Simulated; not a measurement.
# The substitutional impurity Cu_Zr in ZrO2 (P2_1/c) at charge +1, part 2 of 2

Aim: the structure, spin and electronic states of Cu_Zr in ZrO2 (P2_1/c) with charge +1. The model is a cell of 96 host atoms with 1 Zr taken out and 1 Cu put in.

Plane-wave PAW DFT, r2SCAN; relaxation and single points of a defect supercell at fixed charge in a uniform background.

So far: The structure; Geometry, r2SCAN.

### 3. Single point

Level of this step: plane-wave PAW DFT, r2SCAN; single point of a charged defect supercell on the structure relaxed with r2SCAN; PAW set soft_1.

The relaxed structure is kept and the sampling changed to a 2×2×2 shifted mesh. This run also reports how far each state near the gap is spread, and the spin density at the nuclei.

The sampling is now a 2×2×2 shifted mesh.

The input, qp1_M4.point/input.yaml:

```yaml
crystal:
  checkpoint: "../qp1_M4.relax.run"
  host: checkpoint
total_charge: 1
basis:
  ecutwfc: 500
  xc_grid: 2
hamiltonian:
  xc: r2scan
  pseudopotentials: { kind: paw, paw: { folder: soft_1 } }
kpoints:
  mp_grid: { grid: [2, 2, 2], shift: [0.5, 0.5, 0.5] }
magnetization:
  spin_polarized: true
  initial_magnetization: 4
  spin_locking: { lock_magnetization: hard }
scf:
  occupations: { method: fermi_dirac, width: 0.01 }
  max_iter: 60
output:
  forces: true
  eigenvalues: true
  charged_corrections:
    epsilon: [[5.41, 0.0, 0.17], [0.0, 5.46, 0.0], [0.17, 0.0, 5.06]]
    static_epsilon: [[24.57, 0.0, 1.56], [0.0, 22.75, 0.0], [1.56, 0.0, 17.9]]
    defect_position: [0.638072, 0.521056, 0.60488]
  eigenstates: { localisation: true }
  populations: true
  efg: {}
checkpoint:
  read: "../qp1_M4.relax.run"
  write: "../qp1_M4.point.run"
  compress: false
  write_wavefunctions: false
  write_every: 100000
```

Run with:

```console
> dft run input.yaml --threads 5 --pin off --max-ram 37683MiB --backend cuda --events-out ev --progress --plain --runs-dir out
```

Numbers of over 12 decimals in the logs are rounded to 6 here.

The log of the run:

```text
[...]
crystal.checkpoint: the structure is that of <dir>, a `relax` run, at its step 13: its result, under r2scan at a charge of 1 e; 96 atoms read, 1 with a starting moment; crystal.structure_sha256 for this input is
Zr: output.efg is read without spin–orbit coupling, which moves field gradients at and beside such atoms by some per cent and up to a factor of two; PAW files take it under magnetization.noncollinear and magnetization.spin_orbit
[...]
concurrent solve slots: 4 of 5 are kept, ahead of what memory takes: no pass of the eigensolver takes more rounds on 4
[...]
GPU FFT provider: cuFFT
GPU libraries: cuBLAS 13.8.2, cuFFT 12.4.0, cuSOLVER 12.3.4
Crystal: 96 atoms, lattice volume = 1132.759 Å³
Basis set: ecut = 500 eV, 28759 PW (Γ), exchange–correlation on 160×160×160 points (8 copies of the dense FFT grid, shifted against one another)
Bands: 485, of which v1, the nominal top of the filled ones, is band 387 counted from 1 (386 counted from 0)
Symmetry: 1 space group operations
[...]
k-points: 4 of 8 (time reversal used)
[...]
Stability of the state it starts from, as read at its close in the collinear treatment: not read, because the mixer in use, unlike msr1, does not test its closes by its own steps (another_mixer); its run was given moments
Starting moments: Σ|m| = 4 μB on 1 of 96 sites; this step starts from the density that it was given
[...]
GPU buffer pool allocated for 512000 grid points (all kernels)
[...]
SCF iter   8: F=-173258.177882 eV  HF=-173258.177882 eV  |F-HF|=4.37e-10  |Δ(HF+E_count)|=   4.26e-8  Δρ=2.00e-6 (↑1.41e-6 ↓2.00e-6)  dr2=7.00e-8  dr2_τ=1.18e-9  dr2_m=4.18e-9  M=4.000 μB ∫|m|=4.517 μB  ethr=1.29e-11  ⟨swp⟩=4.2  Hψ=10363  notcnv=0
SCF 1 converged in 8 iterations: F = -173258.177882 eV  dr2 = 7.00e-8
[...]
this state was not tested for a lower state beside it, because the mixer in use, unlike msr1, does not test its closes by its own steps (another_mixer; see scf.mixing.algorithm and scf.lower_state_search)
SCF converged after 8 iterations
Magnetization: 4.0000 μB (389.0000 up, 385.0000 down)
Absolute magnetization: 4.5167 μB (∫|ρ↑−ρ↓|, with the PAW one-centre terms)
[...]
Per-site moments (μB) at R_I (Å): [(-0.00264072, 0.846393), (-0.00017077, 0.852519), (0.000171701, 0.846223), [... 93 left out ...]
Free energy (F): -173258.177882 eV
[...]
Internal energy: -173258.177882 eV  (E = F + TS)
E sigma→0 (E₀):  -173258.177882 eV
Fermi energy:    9.997734 (↑ 11.976250, ↓ 9.988942) eV
[...]
--- Forces (eV/Å), atoms counted from 1 ---
  atom   1  Zr     0.00547744     0.00015855     0.00159348
  atom   2  Zr     0.00512337    -0.00293782    -0.00272719
  [... 21 atoms left out ...]
  atom  24  O     -0.00573784    -0.01505877    -0.01166542
  [... 33 atoms left out ...]
  atom  58  O     -0.00075530     0.00899079    -0.00609244
  [... 3 atoms left out ...]
  atom  62  Zr    -0.01308356     0.00039531    -0.00068517
  [... 5 atoms left out ...]
  atom  68  O     -0.00042082    -0.00298716    -0.00941197
  [... 8 atoms left out ...]
  atom  77  O     -0.00111651     0.01564344     0.00407265
  [... 10 atoms left out ...]
  atom  88  Cu    -0.00982461    -0.00860636     0.01911333
  [... 1 atom left out ...]
  atom  90  O      0.00646022    -0.00808126    -0.00306577
  atom  91  O      0.00361007    -0.00474803    -0.00116171
  [... 1 atom left out ...]
  atom  93  O     -0.00174684     0.01364319    -0.00899186
  [... 3 atoms left out ...]
  max |Σ_I F_I| component: 9.84e-4 eV/Å
--- PAW observables at the nuclei: V_zz in 10²¹ V/m², potentials from the cell's mean, atoms counted from 1 ---
  atom   1  Zr V_zz =    +5.478162   η = 0.1432   by run symmetry: allowed
            electrostatic potential = -5924.493788 V   contact ρ = 508398.758244 e/Å³   contact ρ_s (e/Å³): all electrons -0.117294, valence -0.121006
  [... 44 lines on atoms farther from the defect left out ...]
  atom  24  O  V_zz =    +6.670244   η = 0.1380   by run symmetry: allowed
[...]
atom  58  O  V_zz =    +5.998589   η = 0.1876   by run symmetry: allowed
[...]
atom  62  Zr V_zz =    +5.293741   η = 0.3074   by run symmetry: allowed
[...]
atom  68  O  V_zz =    +4.368808   η = 0.5675   by run symmetry: allowed
[...]
atom  77  O  V_zz =    +6.646451   η = 0.2178   by run symmetry: allowed
[...]
atom  88  Cu V_zz =    +2.693936   η = 0.6091   by run symmetry: allowed
[...]
atom  90  O  V_zz =   +17.361613   η = 0.4732   by run symmetry: allowed
[...]
atom  91  O  V_zz =    +4.480720   η = 0.3329   by run symmetry: allowed
[...]
atom  93  O  V_zz =   +15.003619   η = 0.0396   by run symmetry: allowed
[...]
F Makov-Payne    = n/a  (the rows are of the electrons' constant alone; dft place-levels tells what screens the charge)
[...]
--- Band table (eV; the first three rows and the last of 8) ---
[...]
[... further k-points left out ...]
--- Löwdin populations: 96 sites ---
  site symbol       q [e]    m [muB]
     0     Zr     10.4467    -0.0118
     1     Zr     10.4337    -0.0008
  [... 21 atoms left out ...]
    23      O      6.7353     0.2587
  [... 33 atoms left out ...]
    57      O      6.7668     0.1688
  [... 3 atoms left out ...]
    61     Zr     10.4335    -0.0059
  [... 5 atoms left out ...]
    67      O      6.7769     0.2024
  [... 8 atoms left out ...]
    76      O      6.7089     0.2913
  [... 10 atoms left out ...]
    87     Cu     17.4915     0.8569
  [... 1 atom left out ...]
    89      O      6.4926     0.9750
    90      O      6.7791     0.1976
  [... 1 atom left out ...]
    92      O      6.5091     0.6498
  [... 3 atoms left out ...]
  spilling = 0.004174 (of n_electrons = 774.000000)
```

Run time: 33 s. Hardware: 1 × NVIDIA H100 80GB HBM3 with 5 threads of AMD EPYC 7R13 (Zen 3), shared host; peak memory 4.1 GiB.

Reading the cycles: dr2 is the Hartree energy of the density residual (eV), the measure of convergence; HF is the Harris–Foulkes estimate of the energy, which meets the free energy F at convergence.

Under r2SCAN at a 2×2×2 shifted mesh the largest force component on this structure is 0.02 eV/Å.

States next to the filling edge at the first k-point, on the run's own zero (eigenstates.tsv). The participation number counts the atoms that a state is spread over, of 96; bands count from 0.

| spin | band | energy (eV) | occupation | participation | largest share on | share |
| --- | --- | --- | --- | --- | --- | --- |
| down | 379 | 9.459 | 1.00 | 42.9 | O24 | 0.07 |
| down | 380 | 9.510 | 1.00 | 38.2 | O24 | 0.07 |
| down | 381 | 9.560 | 1.00 | 53.5 | O68 | 0.04 |
| down | 382 | 9.633 | 1.00 | 28.1 | O24 | 0.13 |
| down | 383 | 9.747 | 1.00 | 21.0 | O24 | 0.10 |
| down | 384 | 9.781 | 1.00 | 21.3 | O59 | 0.07 |
| down | 385 | 10.191 | 0.00 | 3.7 | O93 | 0.49 |
| down | 386 | 10.476 | 0.00 | 2.4 | O90 | 0.64 |
| down | 387 | 11.164 | 0.00 | 3.4 | Cu88 | 0.51 |
| down | 388 | 11.377 | 0.00 | 3.8 | Cu88 | 0.47 |
| down | 389 | 14.181 | 0.00 | 60.4 | Zr37 | 0.03 |
| up | 383 | 9.482 | 1.00 | 49.4 | O78 | 0.04 |
| up | 384 | 9.530 | 1.00 | 40.6 | O58 | 0.05 |
| up | 385 | 9.580 | 1.00 | 41.9 | O58 | 0.05 |
| up | 386 | 9.698 | 1.00 | 22.5 | O24 | 0.08 |
| up | 387 | 9.742 | 1.00 | 29.8 | Cu88 | 0.06 |
| up | 388 | 9.790 | 1.00 | 21.0 | Cu88 | 0.11 |
| up | 389 | 14.173 | 0.00 | 60.8 | Zr37 | 0.03 |
| up | 390 | 14.254 | 0.00 | 53.8 | Zr38 | 0.06 |
| up | 391 | 14.364 | 0.00 | 53.1 | Zr37 | 0.04 |
| up | 392 | 14.459 | 0.00 | 43.8 | Zr38 | 0.06 |
| up | 393 | 14.501 | 0.00 | 38.7 | Zr37 | 0.05 |

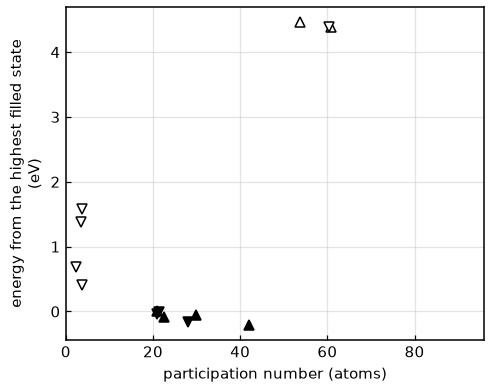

States next to the filling edge at the first k-point: energy against spread. Filled marks are occupied, open marks empty; triangles up and down are the spins.

Under r2SCAN at the first k-point of a 2×2×2 shifted mesh, the highest filled state is spin up, spread over 21 of 96 atoms, and the lowest empty one, 0.40 eV above it, is spin down, spread over 4 of 96 atoms.

Löwdin populations of the atoms near the centre, and their excess over far atoms of the same element, which can also hold differences between inequivalent host sites (the log counts sites from 0):

| atom | distance from the centre (Å) | electrons | excess |
| --- | --- | --- | --- |
| Cu88 | 0.31 | 17.492 | - |
| O90 | 1.82 | 6.493 | -0.229 |
| O68 | 2.04 | 6.777 | 0.055 |
| O24 | 2.08 | 6.735 | 0.014 |
| O91 | 2.08 | 6.779 | 0.057 |
| O77 | 2.16 | 6.709 | -0.013 |
| O58 | 2.24 | 6.767 | 0.045 |
| O93 | 2.56 | 6.509 | -0.213 |

The largest moments in the atoms' spheres: Cu88 1.02, O90 0.83, O93 0.58, O77 0.24, O24 0.21, O68 0.18 μB.

Isotropic hyperfine couplings from the contact spin densities (Fermi contact term with core polarisation, no dipolar part), the largest:

| atom | isotope | distance from the centre (Å) | contact spin density (e/Å³) | A (MHz) |
| --- | --- | --- | --- | --- |
| Cu88 | 63Cu | 0.31 | -2.51 | -110.3 |
| O90 | 17O | 1.82 | 1.38 | -30.9 |
| O24 | 17O | 2.08 | 0.800 | -18.0 |
| O77 | 17O | 2.16 | 0.681 | -15.3 |
| O93 | 17O | 2.56 | 0.654 | -14.7 |
| O58 | 17O | 2.24 | 0.651 | -14.6 |
| O68 | 17O | 2.04 | 0.583 | -13.1 |
| O91 | 17O | 2.08 | 0.546 | -12.3 |
| Zr14 | 91Zr | 3.92 | 0.343 | -5.3 |
| O95 | 17O | 4.96 | 0.222 | -5.0 |

From the caveats of place-levels on the r2SCAN run of this state at a 2×2×2 shifted mesh, each cut to its opening words:

- charge +1 (4 μB): the far atoms show a dipole or second moment of the defect's charge, for which the correction takes or leaves out 0.078 eV: further moments aren't read, and [...]
- charge +1 (4 μB): its displacements don't fall off away from the defect: farther atoms stand 0.019 Å off the host's places
- charge +1 (4 μB): flagged: stability check not made

### 4. What came out

```json
{"charge": "+1", "total moment": "4.00 μB, locked in the input", "energy gained in the first finished relaxation of this state as set up": "2.21 eV, from the randomly displaced start", "largest displacement from the ideal sites": "0.32 Å", "neighbours of Cu88": "O 1.93, O 1.98, O 2.01, O 2.03, O 2.11, O 2.15 Å", "move of Cu88 off its site": "0.32 Å", "highest filled state at the first k-point": "spin up, spread over 21 of 96 atoms", "lowest empty state at the first k-point": "0.40 eV above it, spin down, spread over 4 of 96 atoms", "largest moment in an atom's sphere": "1.02 μB on Cu88", "largest contact hyperfine coupling": "-110 MHz (63Cu, Cu88)"}
```

At charge +1 the cell relaxes by 2.21 eV from its start (a figure that depends in part on that start) in its first finished relaxation; after the last one (r2SCAN) atoms stand up to 0.32 Å from the ideal sites; at the first k-point the highest filled state is spread over 21 of 96 atoms and the lowest empty one lies 0.40 eV above it. place-levels (r2SCAN) holds charge +1 at 2 μB (lowest), 4 μB (0.08 eV over the lowest) and 0 μB (0.14 eV over the lowest), and puts (+1/0) at 0.00 eV above the valence top, with a gap of 4.16 eV. The energy fell by 2.211 eV from the randomly displaced start; against the sites as typed, Cu88 ends farthest off, by 0.32 Å, once the mean shift is taken out. Keep in mind: r2SCAN makes the gap too small and tends to spread out bound carriers.

[Logs are printed without paths, hosts, clocks, repeated set-up lines and the standing remarks that a program may print on its own settings, such as how far it seeks lower states.]

[Hosts, paths, dates, database ids (printed as entryN), source tags and the programs' standing remarks are cut or masked in the printed files.]

[A defect's name tells the site on which it was built; relaxed atoms can leave that site.]

[For some hosts the program warned that the k-mesh of the response run may be too coarse for force constants and the static dielectric constant; such warnings are not shown here.]
